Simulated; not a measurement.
# Mg3Sb2 (P-3m1): from the cell to its phonons

Task: relax Mg3Sb2 (P-3m1), then find its harmonic phonons.

Method: DFT PBE, scalar-relativistic, plane waves, PAW; PAW set soft_1.

The database entry behind the starting cell differs from later determinations by our own check (about 0.5 % long), so it need not match the best structure at ambient conditions.

## (1) The starting structure

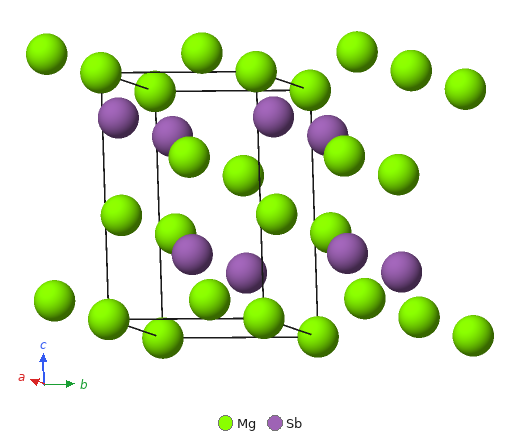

Start, viewed from a free direction; magnesium green, antimony purple. 2×2×1 cells are drawn. Some periodic images of atoms are drawn too.

## (2) Relaxation

Harmonic phonons are second derivatives at a point where the forces vanish, and they are wanted at zero stress, so atoms and cell are relaxed first.

input.yaml reads:

```yaml
crystal:
  lattice:
    - [4.582, 0.0, 0.0]
    - [-2.291, 3.9681284001, 0.0]
    - [0.0, 0.0, 7.244]
  atoms:
    - { symbol: Mg, position: [0.3333333333, 0.6666666667, 0.63] }
    - { symbol: Mg, position: [0.6666666667, 0.3333333333, 0.37] }
    - { symbol: Mg, position: [0.0, 0.0, 0.0] }
    - { symbol: Sb, position: [0.3333333333, 0.6666666667, 0.235] }
    - { symbol: Sb, position: [0.6666666667, 0.3333333333, 0.765] }
kpoints:
  mp_grid: { grid: [9, 9, 6] }
hamiltonian:
  xc: pbe
  pseudopotentials: { kind: paw, paw: { folder: soft_1 } }
scf:
  occupations: { method: gaussian, width: 0.01 }
output:
  forces: true
  stress: true
  eigenvalues: true
relax:
  adjacent_minimum: "off"
  f_tol: 0.005
  max_steps: 80
  cell: { stress_tol: 0.05 }
```

Run with:

```sh
$ dft run input.yaml --threads 4 --pin off --max-ram 15360MiB --backend cpu --events-out ev --progress --plain --runs-dir out
```

Numbers of over 12 decimals in the logs are rounded to 6 here.

The log of the run:

```text
Engine: dft, aarch64-unknown-linux-gnu
Pseudopotentials: kind: paw
Pseudopotential: Mg, paw, valence charge 10, recommended cutoff 420 eV (normal), soft_1/Mg.paw
Pseudopotential: Sb, paw, valence charge 15, recommended cutoff 420 eV (normal), soft_1/Sb.paw
Functional definition: PBE
  parameter kappa = 0.804
  parameter beta = 0.066725
  exchange = pbe_x(kappa = kappa, mu = beta*pi^2/3)
  correlation = pbe_c(beta = beta)
Crystal: 5 atoms, lattice volume = 131.710 Å³
Basis set: ecut = 420 eV, 2599 PW (Γ), exchange–correlation on 64×64×100 points (8 copies of the dense FFT grid, shifted against one another)
Bands: 36, of which v1, the nominal top of the filled ones, is band 30 counted from 1 (29 counted from 0)
Symmetry: 12 space group operations
Space group: P-3m1 (ITA 164), of the structure as read, at distance tolerance 5.1e-5 Å
k-points: 62 of 486
Non-local potential: Mg, projectors of the file, l = 0: 3, l = 1: 2, l = 2: 1
Non-local potential: Sb, projectors of the file, l = 0: 2, l = 1: 2, l = 2: 2, l = 3: 1
PAW form: soft (Blöchl's): semilocal exchange-correlation on the pseudo side does not see the compensation charge
PAW one-centre angular grid: Mg, 110 points (default); XC on 64 Gauss nodes
PAW one-centre angular grid: Sb, 590 points (default); XC on 64 Gauss nodes
Initial density: superposition of atomic densities (chi_scale 0.1, normalization cell, long waves kept (reshape's long-wave potential 0.05 eV rms))
Initial wavefunctions: pseudopotential atomic-orbital guess
Functional: x = pbe(κ = 0.804, μ = 0.219515), c = pbe(β = 0.066725)
SCF iter   1: F=—  HF=-18742.537979 eV  |F-HF|=—  |Δ(HF+E_count)|=         —  Δρ=2.91e-2  dr2=1.34e0  ethr=3.10e-3  ⟨swp⟩=8.2  Hψ=10645  notcnv=0
preconditioner: auto → Resta (q_TF=auto, 2.393 Å⁻¹)  ε∞=4.3  [insulator: Δε(μ)=0.226 eV  Ē_g=7.157 eV  σ=0.010 eV  W_gap=1.00  n_scr=34 (ndim 8)  ℏωp=12.9 eV  f_vac=0.003  D(μ)=0.00/eV (n_scr^D=0)  ε∞_Penn≈4.3]
SCF iter   2: F=—  HF=-18742.353278 eV  |F-HF|=—  |Δ(HF+E_count)|=   1.85e-1  Δρ=1.47e-2  dr2=2.51e-1  ethr=2.23e-3  ⟨swp⟩=4.0  Hψ=4571  notcnv=0  defer=91
SCF iter   3: F=—  HF=-18742.398914 eV  |F-HF|=—  |Δ(HF+E_count)|=   4.56e-2  Δρ=4.75e-3  dr2=3.24e-2  ethr=4.18e-4  ⟨swp⟩=2.3  Hψ=2767  notcnv=0  defer=91
SCF iter   4: F=—  HF=-18742.407100 eV  |F-HF|=—  |Δ(HF+E_count)|=   8.19e-3  Δρ=6.94e-4  dr2=8.48e-4  ethr=5.40e-5  ⟨swp⟩=2.0  Hψ=2922  notcnv=0  defer=91
SCF iter   5: F=—  HF=-18742.407693 eV  |F-HF|=—  |Δ(HF+E_count)|=   5.93e-4  Δρ=1.92e-4  dr2=8.43e-5  ethr=1.41e-6  ⟨swp⟩=2.9  Hψ=4193  notcnv=0  defer=91
SCF iter   6: F=—  HF=-18742.407737 eV  |F-HF|=—  |Δ(HF+E_count)|=   4.44e-5  Δρ=7.14e-5  dr2=1.25e-5  ethr=1.41e-7  ⟨swp⟩=2.0  Hψ=4165  notcnv=0  defer=91
SCF iter   7: F=—  HF=-18742.407753 eV  |F-HF|=—  |Δ(HF+E_count)|=   1.61e-5  Δρ=1.89e-5  dr2=8.18e-7  ethr=2.09e-8  ⟨swp⟩=2.0  Hψ=3929  notcnv=0  defer=91
[...]
SCF iter   3: F=—  HF=-18742.444903 eV  |F-HF|=—  |Δ(HF+E_count)|=   2.23e-4  Δρ=7.77e-6  dr2=1.09e-8  ethr=4.62e-10  ⟨swp⟩=2.0  Hψ=2740  notcnv=0
SCF iter   4: F=—  HF=-18742.444905 eV  |F-HF|=—  |Δ(HF+E_count)|=   1.34e-6  Δρ=9.31e-7  dr2=5.63e-10  ethr=1.81e-11  ⟨swp⟩=2.6  Hψ=3994  notcnv=0
SCF iter   5: F=—  HF=-18742.444905 eV  |F-HF|=—  |Δ(HF+E_count)|=   1.47e-8  Δρ=1.49e-7  dr2=5.61e-11  ethr=1.00e-12  ⟨swp⟩=5.0  Hψ=9025  notcnv=0
SCF iter   6: F=-18742.444905 eV  HF=-18742.444905 eV  |F-HF|=7.28e-12  |Δ(HF+E_count)|=  1.46e-11  Δρ=4.52e-8  dr2=7.70e-12  ethr=1.00e-12  ⟨swp⟩=4.0  Hψ=7222  notcnv=0
SCF 5 converged in 6 iterations: F = -18742.444905 eV  dr2 = 7.70e-12
relax step   5: F+E_penalty+E_count = -18742.44490463 eV  Δ(F+E_penalty+E_count) = -7.079e-5 eV  max|allowed force component| = 3.969e-3 eV/Å  Δτ_max = 0.0000 Å  P = +0.019 GPa  Ω = 132.950 Å³  stress off target by 2.60e-2 GPa  SCF on the basis re-selected at this cell (its energy is not comparable with the rows above)  (6 SCF iters)
basis re-selected at this cell: Δ(F+E_penalty+E_count) = -7.079e-5 eV, ΔP = -0.000 GPa vs the last step (what re-selecting the basis moved, of the pressure what is left beyond the Pulay correction that the steps carried, after the strain that the cell walked since its last selection, with what the two solves' SCF thresholds leave and, on support functions, any second-order correction that the steps lacked; it is no m [...]
SCF converged after 6 iterations
Free energy (F): -18742.444905 eV
Harris-Foulkes:  -18742.444905 eV  (|F-HF|=7.28e-12)
Internal energy: -18742.444905 eV  (E = F + TS)
E sigma→0 (E₀):  -18742.444905 eV
Fermi energy:    7.305334 eV
--- Per-component energies (eV) ---
  E_band       = -1434.509686
  E_kinetic    = 537.277237
  E_local      = -8597.324309  (includes V_loc(G=0)·N_el)
  E_nonlocal   = 1368.621606
  E_hartree    = 3199.324568
  E_xc         = -275.369133
  E_vxc        = -282.123099  (∫ρ·V_xc dr)
  E_paw        = -9998.502081  (= ΣΔE_a)
  E_vpaw       = -859.610207  (= ΣTr[D̂ρ^β])
  E_aug_tail   = -0.000193  (compensation charges beyond the density's cutoff)
  E_ewald      = -4976.472600
  E_smearing   = -0.000000  (= −TS)
  E_closure    = 0.000000  (closes the sum)
  Σ components = -18742.444905   (vs F -18742.444905, Δ=0.00e0)
--- Forces (eV/Å), atoms counted from 1 ---
  atom   1  Mg     0.00000000    -0.00000000     0.00395618
  atom   2  Mg     0.00000000     0.00000000    -0.00395618
  atom   3  Mg    -0.00000000     0.00000000     0.00000000
  atom   4  Sb     0.00000000     0.00000000     0.00396879
  atom   5  Sb    -0.00000000    -0.00000000    -0.00396879
  max |Σ_I F_I| component: 9.25e-18 eV/Å
--- Stress (GPa, compression-positive) ---
        0.025963       0.000000      -0.000000
        0.000000       0.025963       0.000000
       -0.000000       0.000000       0.006445
  P = ⅓ Tr σ = 0.0195 GPa (0.195 kbar)
--- Band table (eV; the first three rows and the last of 62) ---
  k-point 0: bands = [... 26 lower, 6.1774, 6.8655, 6.8655, 7.2468, 8.2718, 8.4517, 10.3080, 10.3080, ... 2 higher]
  k-point 1: bands = [... 26 lower, 6.2199, 6.4694, 6.8184, 6.8184, 8.5214, 8.8441, 10.1738, 10.1738, ... 2 higher]
  k-point 2: bands = [... 26 lower, 6.3390, 6.3390, 6.6888, 6.6888, 8.7354, 9.2064, 10.0122, 10.0122, ... 2 higher]
  k-point 61: bands = [... 26 lower, 3.3094, 3.9943, 6.2784, 6.2784, 9.0090, 9.0090, 9.7644, 9.7902, ... 2 higher]
--- Relaxed structure (4 steps of the walk, 4 accepted, 1 SCFs on fresh bases) ---
  F+E_penalty+E_count = -18742.44490463 eV   max|allowed force component| = 3.969e-3 eV/Å   (the final SCF, on the basis selected at the relaxed cell)
  cell:  # Å, volume = 132.9498 Å³
    - [4.594136, 0.0, 3.956133939102402e-18]
    - [-2.297068, 3.978638, -1.978066969551201e-18]
    - [6.25452515386366e-18, 0, 7.273602]
  atoms:
    - { symbol: Mg, position: [0.333333, 0.666667, 0.631987] }
    - { symbol: Mg, position: [0.666667, 0.333333, 0.368013] }
    - { symbol: Mg, position: [0, 0, 3.831526175542368e-19] }
    - { symbol: Sb, position: [0.333333, 0.666667, 0.225619] }
    - { symbol: Sb, position: [0.666667, 0.333333, 0.774381] }
```

It took 21 s on 4 threads of Arm Neoverse V1, shared host; peak memory 0.56 GiB; 81 s of CPU time.

The steps of the relaxation:

| step | energy less that of the first step (eV) | largest force component (eV/Å) | pressure (GPa) | volume (Å³) |
| --- | --- | --- | --- | --- |
| 1 | 0.0000 | 0.4783 | 0.90 | 131.71 |
| 2 | -0.0107 | 0.3684 | -0.46 | 133.59 |
| 3 | -0.0369 | 0.0287 | -0.06 | 133.15 |
| 4 | -0.0371 | 0.0040 | 0.02 | 132.95 |
| 5* | -0.0372 | 0.0040 | 0.02 | 132.95 |

Relaxation steps marked * repeat the geometry before them on a plane-wave basis chosen anew for their cell, so energy and pressure can jump there.

The run keeps the 12 symmetry operations that it works with, so distortions that break them were not tested.

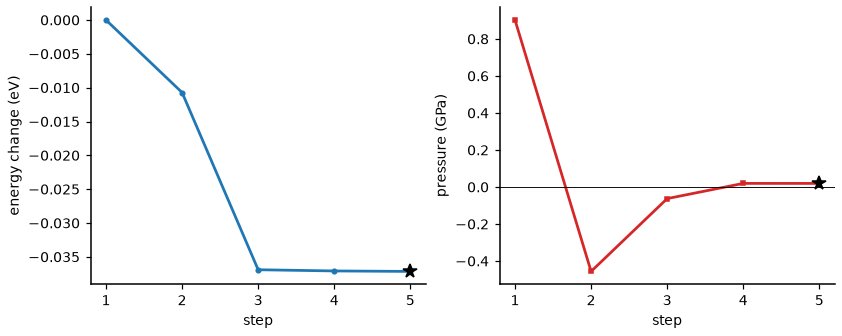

Energy and pressure along the relaxation. Stars mark steps on a basis chosen anew.

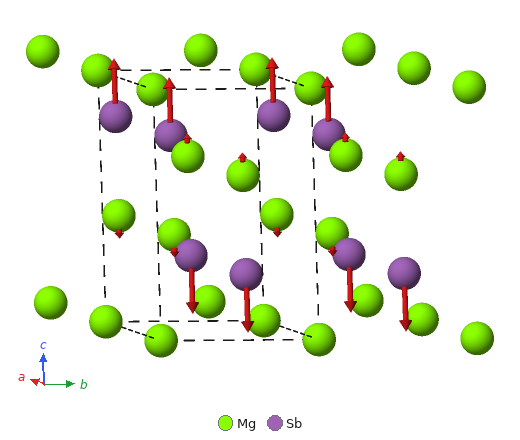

Displacements in the relaxation, exaggerated, measured against the changing cell; the longest in the cell stands for 0.07 Å. 2×2×1 cells are drawn. Some periodic images of atoms are drawn too.

| conventional cell, symmetrised | before | after | change |
| --- | --- | --- | --- |
| a (Å) | 4.582 | 4.594 | +0.3 % |
| b (Å) | 4.582 | 4.594 | +0.3 % |
| c (Å) | 7.244 | 7.274 | +0.4 % |
| volume (Å³/atom) | 26.34 | 26.59 | +0.9 % |

The atoms that moved most (Å, as changes of fractional coordinates times the final cell):

| atom | dx | dy | dz | length |
| --- | --- | --- | --- | --- |
| Sb5 | 0.000 | 0.000 | 0.068 | 0.068 |
| Sb4 | 0.000 | 0.000 | -0.068 | 0.068 |
| Mg2 | 0.000 | 0.000 | -0.014 | 0.014 |
| Mg1 | 0.000 | 0.000 | 0.014 | 0.014 |

This step gave:

```
pressure           : 0.01946 GPa
gap on the k-mesh  : 0.1185 eV
volume per atom    : 26.59 Å³
direct gap on mesh : 1.025 eV
```

In this step the volume went from 26.34 to 26.59 Å³/atom.

## (3) Relaxing to small forces for the phonons

Phonons need a cell at rest on their own settings, so the relaxation is repeated with tight tolerances on forces and stress, using the mesh and the filling of the phonon run that follows.

input.yaml, the sections that differ from step 2:

```yaml
crystal:
  lattice:
    - [4.5941355994, 0.0, 0.0]
    - [-2.2970677997, 3.9786381375, 0.0]
    - [0.0, 0.0, 7.2736021878]
  atoms:
    - { symbol: Mg, position: [0.3333333333, 0.6666666667, 0.6319872923] }
    - { symbol: Mg, position: [0.6666666667, 0.3333333333, 0.3680127077] }
    - { symbol: Mg, position: [0.0, 0.0, 0.0] }
    - { symbol: Sb, position: [0.3333333333, 0.6666666667, 0.2256187794] }
    - { symbol: Sb, position: [0.6666666667, 0.3333333333, 0.7743812206] }
kpoints:
  mp_grid: { grid: [10, 10, 6] }
relax:
  adjacent_minimum: "off"
  f_tol: 0.001
  max_steps: 60
  cell: { stress_tol: 0.01 }
# hamiltonian, scf, output: as in step 2
```

The log of the run:

```text
[...]
Crystal: 5 atoms, lattice volume = 132.950 Å³
Basis set: ecut = 420 eV, 2647 PW (Γ), exchange–correlation on 64×64×100 points (8 copies of the dense FFT grid, shifted against one another)
Bands: 36, of which v1, the nominal top of the filled ones, is band 30 counted from 1 (29 counted from 0)
Symmetry: 12 space group operations
[...]
k-points: 72 of 600
[...]
cell:  # Å, volume = 133.0269 Å³
    - [4.595568, 0, 0]
    - [-2.297784, 3.979878, 0]
    - [0, 0, 7.273283]
  atoms:
    - { symbol: Mg, position: [0.333333, 0.666667, 0.632187] }
    - { symbol: Mg, position: [0.666667, 0.333333, 0.367813] }
    - { symbol: Mg, position: [0, 0, 0] }
    - { symbol: Sb, position: [0.333333, 0.666667, 0.225741] }
    - { symbol: Sb, position: [0.666667, 0.333333, 0.774259] }
[key lines of the parts left out:]
SCF converged after 7 iterations
Free energy (F): -18742.445481 eV
Fermi energy:    7.296019 eV
P = ⅓ Tr σ = -0.0009 GPa (-0.009 kbar)
```

Run time: 19 s. Hardware: 4 threads; peak memory 0.58 GiB.

Little changed from the start: no atom moved by 0.005 Å and no cell edge by 0.1 %.

Numbers from this step:

- pressure: -9.06e-4 GPa
- gap on the k-mesh: 0.1082 eV
- volume per atom: 26.61 Å³
- direct gap on mesh: 1.020 eV

The largest force component left is 0.48 meV/Å and the pressure is -0.001 GPa, within the tolerances set. The cell now holds 26.61 Å³/atom.

## (4) Linear response at the zone centre

The zone centre comes first: it holds the modes that light can see, as far as symmetry allows. No field response is asked.

input.yaml, the sections that differ from step 3:

```yaml
crystal:
  lattice:
    - [4.5955676693, 0.0, 0.0]
    - [-2.2977838347, 3.9798783464, 0.0]
    - [0.0, 0.0, 7.2732834112]
  atoms:
    - { symbol: Mg, position: [0.3333333333, 0.6666666667, 0.6321870521] }
    - { symbol: Mg, position: [0.6666666667, 0.3333333333, 0.3678129479] }
    - { symbol: Mg, position: [0.0, 0.0, 0.0] }
    - { symbol: Sb, position: [0.3333333333, 0.6666666667, 0.225740751] }
    - { symbol: Sb, position: [0.6666666667, 0.3333333333, 0.774259249] }
output:
  eigenvalues: true
phonons:
  method: dfpt
# kpoints, hamiltonian, scf: as in step 3
# relax: removed
```

The log of the run:

```text
[...]
Crystal: 5 atoms, lattice volume = 133.027 Å³
Basis set: ecut = 420 eV, 2647 PW (Γ), exchange–correlation on 64×64×100 points (8 copies of the dense FFT grid, shifted against one another)
Bands: 36, of which v1, the nominal top of the filled ones, is band 30 counted from 1 (29 counted from 0)
Symmetry: 12 space group operations
k-points: 172 of 600 (irreducible under 2 space group operations, time reversal used)
[...]
SCF iter   1: F=—  HF=-18742.561932 eV  |F-HF|=—  |Δ(HF+E_count)|=         —  Δρ=2.86e-2  dr2=1.27e0  ethr=3.10e-3  ⟨swp⟩=8.1  Hψ=29359  notcnv=0
[...]
SCF iter  12: F=-18742.445481 eV  HF=-18742.445481 eV  |F-HF|=3.64e-12  |Δ(HF+E_count)|=    0.00e0  Δρ=3.87e-8  dr2=2.48e-12  ethr=1.00e-12  ⟨swp⟩=12.6  Hψ=35022  notcnv=0
SCF 1 converged in 12 iterations: F = -18742.445481 eV  dr2 = 2.48e-12
[...]
DFPT response loops at Γ: preconditioner auto → Resta (q_TF=auto, 2.389 Å⁻¹)  ε∞=23.5 (no band partly filled); β = 1.00, the filter's whole step (`scf.mixing.beta` (0.50) is not read by the response loops at its default; to damp them type it under 1.00, their step now; it binds the ground state too); Broyden in place of MSR1
SCF converged after 12 iterations
Free energy (F): -18742.445481 eV
[...]
Internal energy: -18742.445481 eV  (E = F + TS)
E sigma→0 (E₀):  -18742.445481 eV
Fermi energy:    7.296020 eV
[...]
--- Band table (eV; the first three rows and the last of 172) ---
  k-point 0: bands = [... 26 lower, 6.1693, 6.8574, 6.8574, 7.2427, 8.2624, 8.4411, 10.2984, 10.2984, ... 2 higher]
  k-point 1: bands = [... 26 lower, 6.2119, 6.4651, 6.8103, 6.8103, 8.5112, 8.8344, 10.1648, 10.1648, ... 2 higher]
  k-point 2: bands = [... 26 lower, 6.3309, 6.3309, 6.6808, 6.6808, 8.7253, 9.1965, 10.0037, 10.0037, ... 2 higher]
  k-point 171: bands = [... 26 lower, 4.0863, 4.4992, 5.1990, 5.8171, 8.3218, 9.7953, 9.9906, 10.7194, ... 2 higher]
--- Phonons (Γ-DFPT): 6 representative perturbations + reference, on 172 of 600 k-points (Σ response iterations 20) ---
  k mesh reduced under 2 symmetry operations, with k and −k counted as one. Each operation leaves every solved perturbation unchanged. A smaller set is not used because it would not reduce the number of displacements times k-points to solve
  ASR residual: 2.109e-5 → 0.000e0 eV/Å²; symmetrization residual: 1.399e-5 eV/Å²
  ASR residual per site (eV/Å²): 3.36e-6 3.36e-6 1.06e-5 2.11e-5 2.11e-5
  Γ frequencies (cm⁻¹): 0.00 0.00 0.00 72.72 72.72 113.67 118.17 118.17 137.34 209.96 213.55 213.55 232.14 232.14 240.07
  non-analytic LO–TO correction: not included (Born effective charges unavailable; polar crystals: no LO–TO splitting at Γ)
```

Wall time 2.2 min (4 threads); peak memory 2.3 GiB; 8.6 min of CPU time.

Numbers from this step:

```yaml
sum_rule_residual_before_enforcement: 2.11e-5 eV/Å²
point_group: -3m
highest_optical_mode_at_the_zone_centre_no_lo_to_term: 240.1 cm⁻¹
lowest_optical_zone_centre_mode: 72.72 cm⁻¹
```

Without the LO-TO term. Patterns of degenerate modes are one choice out of their space. Modes at Γ, with each element's share of the kinetic energy:

| mode | frequency (cm⁻¹) | symmetry | Mg % | Sb % |
| --- | --- | --- | --- | --- |
| 1 | 0.0 | acoustic | 23 | 77 |
| 2 | 0.0 | acoustic | 23 | 77 |
| 3 | 0.0 | acoustic | 23 | 77 |
| 4 | 72.7 | Eg | 8 | 92 |
| 5 | 72.7 | Eg | 8 | 92 |
| 6 | 113.7 | A1g | 2 | 98 |
| 7 | 118.2 | Eu | 93 | 7 |
| 8 | 118.2 | Eu | 93 | 7 |
| 9 | 137.3 | A2u | 80 | 20 |
| 10 | 210.0 | A1g | 98 | 2 |
| 11 | 213.6 | Eu | 84 | 16 |
| 12 | 213.6 | Eu | 84 | 16 |
| 13 | 232.1 | Eg | 92 | 8 |
| 14 | 232.1 | Eg | 92 | 8 |
| 15 | 240.1 | A2u | 97 | 3 |

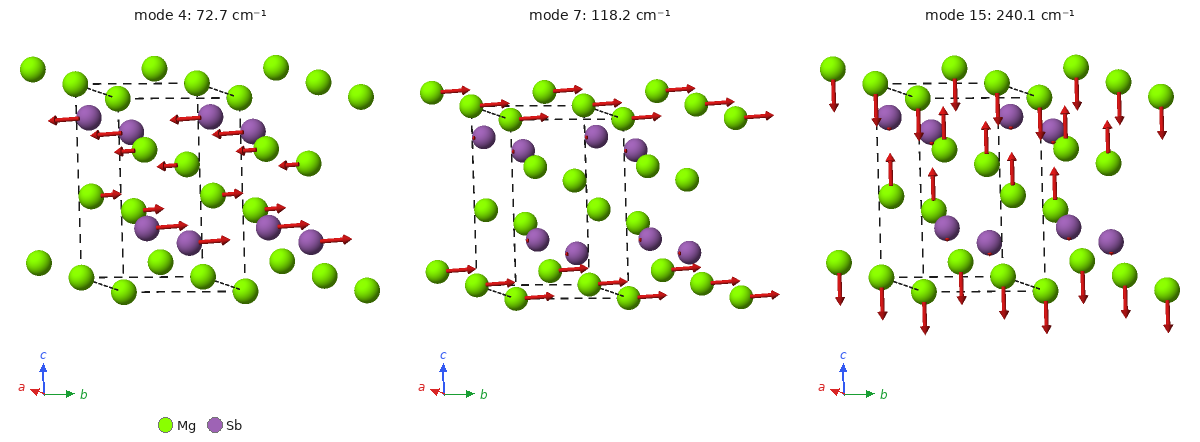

Displacement patterns of modes 4, 7 and 15 at Γ; arrows are exaggerated. 2×2×1 cells are drawn. Some periodic images of atoms are drawn too.

Before it was imposed, the acoustic sum rule was missed by 2.1e-5 eV/Å². Small misses are needed for a sound result but don't prove that mesh and cutoff are converged. The lowest optical mode is real, 72.7 cm⁻¹.

[end of part 1 of 2]

[Logs are printed without paths, hosts, clocks, repeated set-up lines and the standing remarks that a program may print on its own settings, such as how far it seeks lower states.]

[Hosts, paths, dates, database ids (printed as entryN), source tags and the programs' standing remarks are cut or masked in the printed files.]
